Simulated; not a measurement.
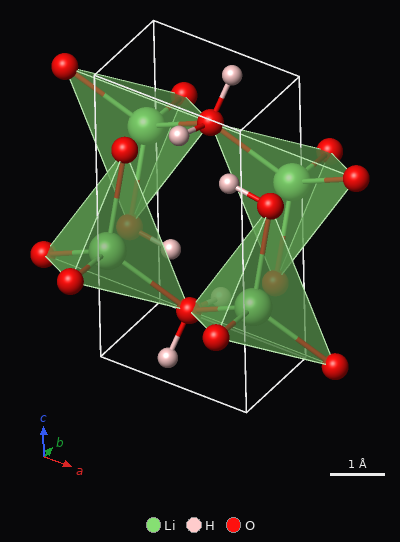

Figure 1. The starting structure (polyhedral view of the cell of the calculation, seen slightly off an axis; polyhedra are completed across the faces of the cell).

## Geometry relaxation of LiH3O2 (part 1 of 2)

LiH3O2 (P-1, 12 atoms in the cell), computed with DFT PBE+D3(BJ), scalar-relativistic, plane waves, PAW, no spin polarisation.

The structure derives from a Materials Project entry.

Input file
```yaml
crystal:
  lattice:
    - [3.127926502, 0.0, 0.0]
    - [-1.2600158454, 5.3548351196, 0.0]
    - [-1.2985674805, -0.9122721408, 5.2753321292]
  atoms:
    - { symbol: Li, position: [0.00095159, 0.152203, 0.34618364] }
    - { symbol: Li, position: [0.99904841, 0.847797, 0.65381636] }
    - { symbol: H, position: [0.64020637, 0.48215318, 0.24466214] }
    - { symbol: H, position: [0.35770358, 0.25587169, 0.01683227] }
    - { symbol: H, position: [0.64229642, 0.74412831, 0.98316773] }
    - { symbol: H, position: [0.35979363, 0.51784682, 0.75533786] }
    - { symbol: H, position: [0.18256622, 0.76426544, 0.26860411] }
    - { symbol: H, position: [0.81743378, 0.23573456, 0.73139589] }
    - { symbol: O, position: [0.49880905, 0.29362862, 0.2056516] }
    - { symbol: O, position: [0.50119095, 0.70637138, 0.7943484] }
    - { symbol: O, position: [0.89132423, 0.78507748, 0.28664778] }
    - { symbol: O, position: [0.10867577, 0.21492252, 0.71335222] }
basis:
  ecutwfc: 420
kpoints:
  mp_grid: { grid: [6, 4, 4] }
hamiltonian:
  xc: pbe
  dispersion: d3bj
scf:
  occupations: { method: gaussian, width: 0.02 }
output:
  forces: true
  stress: true
  eigenvalues: true
relax:
  adjacent_minimum: "off"
  f_tol: 0.02
  max_steps: 70
  cell: { stress_tol: 0.1 }
```

Machine: 2 threads of Intel Xeon (Sapphire Rapids), 16 GiB of memory available, shared host.

Launched with:
```bash
dft run input.yaml --threads 2 --pin off --max-ram 5120MiB --backend cpu --events-out ev --progress --plain --runs-dir out
```

Log
```
Engine: dft, x86_64-unknown-linux-gnu
Pseudopotentials: kind: paw
Pseudopotential: Li, paw, valence charge 3, recommended cutoff 420 eV (normal), Li.paw
Pseudopotential: H, paw, valence charge 1, recommended cutoff 420 eV (normal), H.paw
Pseudopotential: O, paw, valence charge 6, recommended cutoff 420 eV (normal), O.paw
Functional definition: PBE
  parameter kappa = 0.804
  parameter beta = 0.06672455060314922
  exchange = pbe_x(kappa = kappa, mu = beta*pi^2/3)
  correlation = pbe_c(beta = beta)
Crystal: 12 atoms, lattice volume = 88.359 Å³
Basis set: ecut = 420 eV, 1727 PW (Γ), exchange–correlation on 48×80×80 points (8 copies of the dense FFT grid, shifted against one another)
Bands: 30, of which v1, the nominal top of the filled ones, is band 18 counted from 1 (17 counted from 0)
Symmetry: 2 space group operations
Space group: P-1 (ITA 2), of the structure as read, at distance tolerance 4.5e-5 Å
k-points: 52 of 96
Non-local potential: Li, projectors of the file, l = 0: 3, l = 1: 2, l = 2: 1
Non-local potential: H, projectors of the file, l = 0: 2, l = 1: 1
Non-local potential: O, projectors of the file, l = 0: 2, l = 1: 2, l = 2: 1
PAW form: soft (Blöchl's): semilocal exchange-correlation on the pseudo side does not see the compensation charge
PAW one-centre angular grid: Li, 110 points (default); XC on 64 Gauss nodes
PAW one-centre angular grid: H, 110 points (default); XC on 64 Gauss nodes
PAW one-centre angular grid: O, 110 points (default); XC on 64 Gauss nodes
Initial density: superposition of atomic densities (neutral atoms: chi_scale 0, normalization atom), corrected by the library's trained network
Initial wavefunctions: pseudopotential atomic-orbital guess
Functional: x = pbe(κ = 0.804, μ = 0.2195149727645171), c = pbe(β = 0.06672455060314922)
SCF iter   1: F=—  HF=-2781.138196 eV  |F-HF|=—  |Δ(HF+E_count)|=         —  Δρ=1.56e-3  dr2=1.43e-3  ethr=1.77e-3  ⟨swp⟩=6.3  Hψ=7717  notcnv=0  defer=19
preconditioner: auto → none  [insulator: Δε(μ)=5.030 eV  Ē_g=18.232 eV  σ=0.020 eV  W_gap=1.00  n_scr=16 (ndim 8)  ℏωp=22.3 eV  f_vac=0.063  D(μ)=0.00/eV (n_scr^D=0)  ε∞_Penn≈2.5]
SCF iter   2: F=—  HF=-2781.134695 eV  |F-HF|=—  |Δ(HF+E_count)|=   3.50e-3  Δρ=9.35e-4  dr2=2.98e-4  ethr=3.96e-6  ⟨swp⟩=2.0  Hψ=2872  notcnv=0  defer=369
SCF iter   3: F=—  HF=-2781.134245 eV  |F-HF|=—  |Δ(HF+E_count)|=   4.50e-4  Δρ=4.80e-4  dr2=1.16e-4  ethr=8.28e-7  ⟨swp⟩=2.6  Hψ=2647  notcnv=0  defer=369
SCF iter   4: F=—  HF=-2781.134109 eV  |F-HF|=—  |Δ(HF+E_count)|=   1.36e-4  Δρ=1.41e-4  dr2=6.35e-6  ethr=3.23e-7  ⟨swp⟩=2.1  Hψ=1937  notcnv=0  defer=369
SCF iter   5: F=—  HF=-2781.133941 eV  |F-HF|=—  |Δ(HF+E_count)|=   1.68e-4  Δρ=3.25e-5  dr2=3.59e-7  ethr=1.76e-8  ⟨swp⟩=2.0  Hψ=2127  notcnv=0  defer=369
SCF iter   6: F=—  HF=-2781.133941 eV  |F-HF|=—  |Δ(HF+E_count)|=   4.06e-7  Δρ=1.38e-5  dr2=1.18e-7  ethr=2.78e-10  ⟨swp⟩=9.5  Hψ=8320  notcnv=0
SCF iter   7: F=-2781.133941 eV  HF=-2781.133941 eV  |F-HF|=5.79e-10  |Δ(HF+E_count)|=   1.03e-8  Δρ=2.39e-6  dr2=1.94e-9  ethr=2.78e-10  ⟨swp⟩=4.8  Hψ=4307  notcnv=0
SCF 1 converged in 7 iterations: F = -2781.133941 eV  dr2 = 1.94e-9
  greatest PAW one-centre occupation: 1.000 electrons in one spin orbital (limit 2), on the Li atom at site 1 (counted from 0), in its partial waves of l = 0
relax step   1: F+E_penalty+E_count = -2781.13394123 eV  Δ(F+E_penalty+E_count) = +0.000e0 eV  max|allowed force component| = 3.026e-1 eV/Å  Δτ_max = 0.0000 Å  P = +1.709 GPa  Ω = 88.359 Å³  (7 SCF iters, dr2 threshold 1.00e-7 eV, accepted)
Crystal: 12 atoms, lattice volume = 89.201 Å³
Basis set: ecut = 420 eV, 1743 PW (Γ), exchange–correlation on 48×80×80 points (8 copies of the dense FFT grid, shifted against one another)
Initial density: handed on by an earlier stage of this run
Initial wavefunctions: those handed on with the density
iter 1 solved again at ethr=9.36e-6 eV; its pass at ethr=3.10e-3 eV (dr2=3.37e-3 eV) is discarded
SCF iter   1: F=—  HF=-2781.138797 eV  |F-HF|=—  |Δ(HF+E_count)|=         —  Δρ=2.34e-3  dr2=3.39e-3  ethr=9.36e-6  ⟨swp⟩=2.6  Hψ=7221  notcnv=0
preconditioner: auto → none  [insulator: Δε(μ)=4.955 eV  Ē_g=18.118 eV  σ=0.020 eV  W_gap=1.00  n_scr=16 (ndim 8)  ℏωp=22.2 eV  f_vac=0.071  D(μ)=0.00/eV (n_scr^D=0)  ε∞_Penn≈2.5]
SCF iter   2: F=—  HF=-2781.138093 eV  |F-HF|=—  |Δ(HF+E_count)|=   7.04e-4  Δρ=1.15e-3  dr2=5.40e-4  ethr=9.36e-6  ⟨swp⟩=2.0  Hψ=3001  notcnv=0
SCF iter   3: F=—  HF=-2781.137838 eV  |F-HF|=—  |Δ(HF+E_count)|=   2.55e-4  Δρ=4.61e-4  dr2=7.54e-5  ethr=1.50e-6  ⟨swp⟩=2.3  Hψ=2271  notcnv=0
SCF iter   4: F=—  HF=-2781.137853 eV  |F-HF|=—  |Δ(HF+E_count)|=   1.53e-5  Δρ=1.33e-4  dr2=6.17e-6  ethr=2.10e-7  ⟨swp⟩=2.0  Hψ=2171  notcnv=0
SCF iter   5: F=-2781.137855 eV  HF=-2781.137855 eV  |F-HF|=5.27e-7  |Δ(HF+E_count)|=   2.26e-6  Δρ=3.58e-5  dr2=7.67e-7  ethr=3.33e-9  ⟨swp⟩=6.4  Hψ=6815  notcnv=0
SCF 2 converged in 5 iterations: F = -2781.137855 eV  dr2 = 7.67e-7
relax step   2: F+E_penalty+E_count = -2781.13785478 eV  Δ(F+E_penalty+E_count) = -3.914e-3 eV  max|allowed force component| = 1.236e-1 eV/Å  Δτ_max = 0.0103 Å  P = +0.601 GPa  Ω = 89.201 Å³  energy of the carried Pulay correction = -4.170e-3 eV  (5 SCF iters, dr2 threshold 1.20e-6 eV, accepted)
Crystal: 12 atoms, lattice volume = 89.726 Å³
Basis set: ecut = 420 eV, 1761 PW (Γ), exchange–correlation on 48×80×80 points (8 copies of the dense FFT grid, shifted against one another)
iter 1 solved again at ethr=5.24e-6 eV; its pass at ethr=3.10e-3 eV (dr2=1.89e-3 eV) is discarded
SCF iter   1: F=—  HF=-2781.138163 eV  |F-HF|=—  |Δ(HF+E_count)|=         —  Δρ=1.69e-3  dr2=1.97e-3  ethr=5.24e-6  ⟨swp⟩=2.2  Hψ=7355  notcnv=0
preconditioner: auto → none  [insulator: Δε(μ)=4.936 eV  Ē_g=18.068 eV  σ=0.020 eV  W_gap=1.00  n_scr=16 (ndim 8)  ℏωp=22.2 eV  f_vac=0.070  D(μ)=0.00/eV (n_scr^D=0)  ε∞_Penn≈2.5]
SCF iter   2: F=—  HF=-2781.137764 eV  |F-HF|=—  |Δ(HF+E_count)|=   3.99e-4  Δρ=8.68e-4  dr2=2.74e-4  ethr=5.24e-6  ⟨swp⟩=2.1  Hψ=2786  notcnv=0
SCF iter   3: F=—  HF=-2781.137579 eV  |F-HF|=—  |Δ(HF+E_count)|=   1.85e-4  Δρ=3.77e-4  dr2=4.93e-5  ethr=7.61e-7  ⟨swp⟩=2.0  Hψ=2122  notcnv=0
SCF iter   4: F=—  HF=-2781.137591 eV  |F-HF|=—  |Δ(HF+E_count)|=   1.20e-5  Δρ=1.87e-4  dr2=1.52e-5  ethr=1.37e-7  ⟨swp⟩=2.2  Hψ=2035  notcnv=0
SCF iter   5: F=-2781.137592 eV  HF=-2781.137592 eV  |F-HF|=1.89e-8  |Δ(HF+E_count)|=   7.97e-7  Δρ=5.38e-5  dr2=1.12e-6  ethr=3.33e-9  ⟨swp⟩=4.1  Hψ=7042  notcnv=0
SCF 3 converged in 5 iterations: F = -2781.137592 eV  dr2 = 1.12e-6
relax step   3: F+E_penalty+E_count = -2781.13759196 eV  Δ(F+E_penalty+E_count) = +2.628e-4 eV  max|allowed force component| = 2.508e-2 eV/Å  Δτ_max = 0.0132 Å  P = -0.039 GPa  Ω = 89.726 Å³  energy of the carried Pulay correction = -6.753e-3 eV  (5 SCF iters, dr2 threshold 1.20e-6 eV, accepted)
Crystal: 12 atoms, lattice volume = 89.706 Å³
Basis set: ecut = 420 eV, 1757 PW (Γ), exchange–correlation on 48×80×80 points (8 copies of the dense FFT grid, shifted against one another)
iter 1 solved again at ethr=4.21e-7 eV; its pass at ethr=3.10e-3 eV (dr2=1.52e-4 eV) is discarded
SCF iter   1: F=—  HF=-2781.138156 eV  |F-HF|=—  |Δ(HF+E_count)|=         —  Δρ=5.52e-4  dr2=1.57e-4  ethr=4.21e-7  ⟨swp⟩=2.6  Hψ=6712  notcnv=0
preconditioner: auto → none  [insulator: Δε(μ)=4.947 eV  Ē_g=18.074 eV  σ=0.020 eV  W_gap=1.00  n_scr=16 (ndim 8)  ℏωp=22.2 eV  f_vac=0.066  D(μ)=0.00/eV (n_scr^D=0)  ε∞_Penn≈2.5]
SCF iter   2: F=—  HF=-2781.138127 eV  |F-HF|=—  |Δ(HF+E_count)|=   2.90e-5  Δρ=2.80e-4  dr2=2.47e-5  ethr=4.21e-7  ⟨swp⟩=2.0  Hψ=2030  notcnv=0
SCF iter   3: F=—  HF=-2781.137963 eV  |F-HF|=—  |Δ(HF+E_count)|=   1.64e-4  Δρ=1.38e-4  dr2=9.52e-6  ethr=6.87e-8  ⟨swp⟩=2.1  Hψ=2307  notcnv=0
SCF iter   4: F=—  HF=-2781.137962 eV  |F-HF|=—  |Δ(HF+E_count)|=   7.74e-7  Δρ=4.30e-5  dr2=5.35e-7  ethr=2.64e-8  ⟨swp⟩=2.3  Hψ=2105  notcnv=0
SCF iter   5: F=-2781.137963 eV  HF=-2781.137963 eV  |F-HF|=1.44e-8  |Δ(HF+E_count)|=   2.26e-7  Δρ=9.15e-6  dr2=2.56e-8  ethr=1.09e-10  ⟨swp⟩=3.6  Hψ=5941  notcnv=0
SCF 4 converged in 5 iterations: F = -2781.137963 eV  dr2 = 2.56e-8
relax step   4: F+E_penalty+E_count = -2781.13796259 eV  Δ(F+E_penalty+E_count) = -3.706e-4 eV  max|allowed force component| = 9.912e-3 eV/Å  Δτ_max = 0.0030 Å  P = -0.065 GPa  Ω = 89.706 Å³  energy of the carried Pulay correction = -6.657e-3 eV  (5 SCF iters, dr2 threshold 3.93e-8 eV, accepted)
Initial wavefunctions: pseudopotential atomic-orbital guess (no wavefunctions were taken with the density)
iter 1 solved again at ethr=2.82e-8 eV; its pass at ethr=3.10e-3 eV (dr2=1.01e-5 eV) is discarded
SCF iter   1: F=—  HF=-2781.144448 eV  |F-HF|=—  |Δ(HF+E_count)|=         —  Δρ=2.18e-4  dr2=3.60e-6  ethr=2.82e-8  ⟨swp⟩=3.3  Hψ=11987  notcnv=0
preconditioner: auto → none  [insulator: Δε(μ)=4.950 eV  Ē_g=18.075 eV  σ=0.020 eV  W_gap=1.00  n_scr=16 (ndim 8)  ℏωp=22.2 eV  f_vac=0.067  D(μ)=0.00/eV (n_scr^D=0)  ε∞_Penn≈2.5]
SCF iter   2: F=—  HF=-2781.144829 eV  |F-HF|=—  |Δ(HF+E_count)|=   3.81e-4  Δρ=1.06e-4  dr2=1.11e-6  ethr=1.00e-8  ⟨swp⟩=2.0  Hψ=2496  notcnv=0
SCF iter   3: F=—  HF=-2781.144979 eV  |F-HF|=—  |Δ(HF+E_count)|=   1.50e-4  Δρ=4.59e-5  dr2=1.80e-7  ethr=3.08e-9  ⟨swp⟩=2.2  Hψ=2223  notcnv=0
SCF iter   4: F=—  HF=-2781.145011 eV  |F-HF|=—  |Δ(HF+E_count)|=   3.20e-5  Δρ=4.22e-6  dr2=1.03e-8  ethr=5.00e-10  ⟨swp⟩=2.0  Hψ=2369  notcnv=0
SCF iter   5: F=—  HF=-2781.145011 eV  |F-HF|=—  |Δ(HF+E_count)|=   2.61e-8  Δρ=1.82e-6  dr2=1.32e-9  ethr=2.87e-11  ⟨swp⟩=2.0  Hψ=2152  notcnv=0
SCF iter   6: F=-2781.145011 eV  HF=-2781.145011 eV  |F-HF|=1.07e-9  |Δ(HF+E_count)|=   1.13e-8  Δρ=5.07e-7  dr2=6.22e-11  ethr=1.33e-12  ⟨swp⟩=4.2  Hψ=4284  notcnv=0
SCF 5 converged in 6 iterations: F = -2781.145011 eV  dr2 = 6.22e-11
relax step   5: F+E_penalty+E_count = -2781.14501114 eV  Δ(F+E_penalty+E_count) = -7.049e-3 eV  max|allowed force component| = 1.021e-2 eV/Å  Δτ_max = 0.0000 Å  P = +0.044 GPa  Ω = 89.706 Å³  stress off target by 1.12e-1 GPa  SCF on the basis re-selected at this cell (its energy is not comparable with the rows above)  (6 SCF iters)
basis re-selected at this cell: Δ(F+E_penalty+E_count) = -7.049e-3 eV, ΔP = +0.110 GPa vs the last step (what re-selecting the basis moved, of the pressure what is left beyond the Pulay correction that the steps carried, after the strain that the cell walked since its last selection, with what the two solves' SCF thresholds leave and, on support functions, any second-order correction that the steps lacked; it is no measure of the basis error at this ecutwfc). This SCF's stress stands 1.12e-1 GPa from its target on what of the cell is left free (relax.cell.stress_tol is 1.00e-1 GPa) and its largest allowed force component is 1.02e-2 eV/Å (relax.f_tol is 2.00e-2 eV/Å): not within both, so this SCF does not close the relaxation
Crystal: 12 atoms, lattice volume = 89.808 Å³
Basis set: ecut = 420 eV, 1753 PW (Γ), exchange–correlation on 48×80×80 points (8 copies of the dense FFT grid, shifted against one another)
iter 1 solved again at ethr=3.61e-7 eV; its pass at ethr=3.10e-3 eV (dr2=1.30e-4 eV) is discarded
SCF iter   1: F=—  HF=-2781.144822 eV  |F-HF|=—  |Δ(HF+E_count)|=         —  Δρ=5.45e-4  dr2=1.33e-4  ethr=3.61e-7  ⟨swp⟩=3.0  Hψ=6870  notcnv=0
preconditioner: auto → none  [insulator: Δε(μ)=4.944 eV  Ē_g=18.069 eV  σ=0.020 eV  W_gap=1.00  n_scr=16 (ndim 8)  ℏωp=22.2 eV  f_vac=0.067  D(μ)=0.00/eV (n_scr^D=0)  ε∞_Penn≈2.5]
SCF iter   2: F=—  HF=-2781.144803 eV  |F-HF|=—  |Δ(HF+E_count)|=   1.83e-5  Δρ=2.54e-4  dr2=1.70e-5  ethr=3.61e-7  ⟨swp⟩=2.3  Hψ=2044  notcnv=0
SCF iter   3: F=—  HF=-2781.144645 eV  |F-HF|=—  |Δ(HF+E_count)|=   1.58e-4  Δρ=7.87e-5  dr2=2.44e-6  ethr=4.73e-8  ⟨swp⟩=2.0  Hψ=2494  notcnv=0
SCF iter   4: F=—  HF=-2781.144646 eV  |F-HF|=—  |Δ(HF+E_count)|=   2.44e-7  Δρ=2.79e-5  dr2=3.45e-7  ethr=6.78e-9  ⟨swp⟩=2.1  Hψ=2200  notcnv=0
SCF iter   5: F=-2781.144646 eV  HF=-2781.144646 eV  |F-HF|=5.39e-9  |Δ(HF+E_count)|=   1.18e-9  Δρ=7.69e-6  dr2=2.73e-8  ethr=8.64e-11  ⟨swp⟩=3.3  Hψ=5766  notcnv=0
SCF 6 converged in 5 iterations: F = -2781.144646 eV  dr2 = 2.73e-8
relax step   6: F+E_penalty+E_count = -2781.14464553 eV  Δ(F+E_penalty+E_count) = +3.656e-4 eV  max|allowed force component| = 2.743e-3 eV/Å  Δτ_max = 0.0030 Å  P = +0.005 GPa  Ω = 89.808 Å³  energy of the carried Pulay correction = -4.882e-4 eV  (5 SCF iters, dr2 threshold 3.11e-8 eV, accepted)
iter 1 solved again at ethr=1.34e-8 eV; its pass at ethr=3.10e-3 eV (dr2=4.83e-6 eV) is discarded
SCF iter   1: F=—  HF=-2781.145090 eV  |F-HF|=—  |Δ(HF+E_count)|=         —  Δρ=7.10e-5  dr2=1.49e-7  ethr=1.34e-8  ⟨swp⟩=3.4  Hψ=12084  notcnv=0
preconditioner: auto → none  [insulator: Δε(μ)=4.945 eV  Ē_g=18.069 eV  σ=0.020 eV  W_gap=1.00  n_scr=16 (ndim 8)  ℏωp=22.2 eV  f_vac=0.067  D(μ)=0.00/eV (n_scr^D=0)  ε∞_Penn≈2.5]
SCF iter   2: F=—  HF=-2781.145037 eV  |F-HF|=—  |Δ(HF+E_count)|=   5.33e-5  Δρ=3.56e-5  dr2=4.46e-8  ethr=4.13e-10  ⟨swp⟩=2.2  Hψ=2507  notcnv=0
SCF iter   3: F=—  HF=-2781.145067 eV  |F-HF|=—  |Δ(HF+E_count)|=   3.02e-5  Δρ=1.52e-5  dr2=1.59e-8  ethr=1.24e-10  ⟨swp⟩=2.0  Hψ=2184  notcnv=0
SCF iter   4: F=—  HF=-2781.145073 eV  |F-HF|=—  |Δ(HF+E_count)|=   6.32e-6  Δρ=1.47e-6  dr2=1.15e-9  ethr=4.42e-11  ⟨swp⟩=2.0  Hψ=2190  notcnv=0
SCF iter   5: F=-2781.145073 eV  HF=-2781.145073 eV  |F-HF|=1.21e-10  |Δ(HF+E_count)|=   2.33e-8  Δρ=3.00e-7  dr2=3.26e-11  ethr=1.33e-12  ⟨swp⟩=4.4  Hψ=4293  notcnv=0
SCF 7 converged in 5 iterations: F = -2781.145073 eV  dr2 = 3.26e-11
relax step   7: F+E_penalty+E_count = -2781.14507318 eV  Δ(F+E_penalty+E_count) = -4.277e-4 eV  max|allowed force component| = 2.792e-3 eV/Å  Δτ_max = 0.0000 Å  P = +0.009 GPa  Ω = 89.808 Å³  stress off target by 2.73e-2 GPa  SCF on the basis re-selected at this cell (its energy is not comparable with the rows above)  (5 SCF iters)
```

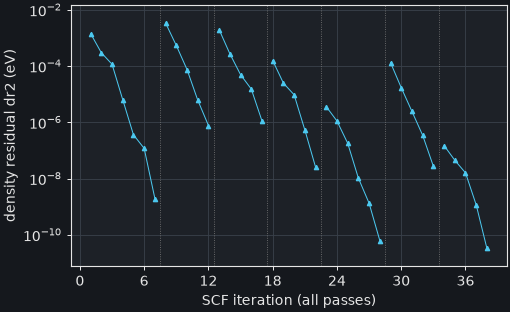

Figure 2. Convergence of the self-consistent field: density residual dr2 against the SCF iteration. The dotted lines part the SCF passes of the relaxation: geometry steps, rejected trials and re-solves on a re-selected basis. The 7 passes take 5 to 7 iterations each, 38 in all.

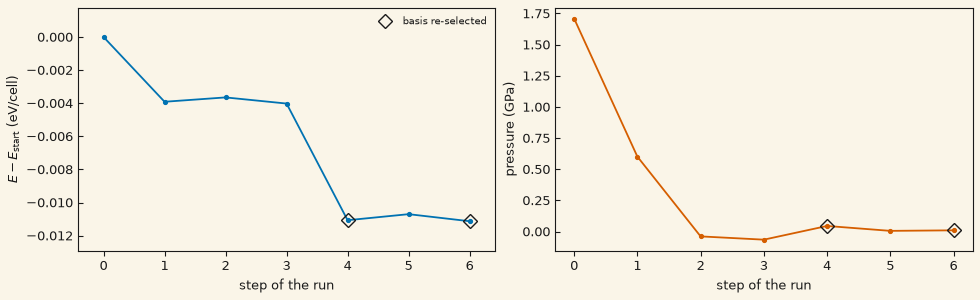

Figure 3. Progress of the relaxation, step by step (the first geometry is step 0 here and step 1 in the log).

The PBE+D3(BJ) cell relaxation behind this (12 atoms in its input) took 16 s of wall time on 2 threads of Intel Xeon Platinum 8488C (Sapphire Rapids). The machine was shared, so the time is rough. The program was a development build.
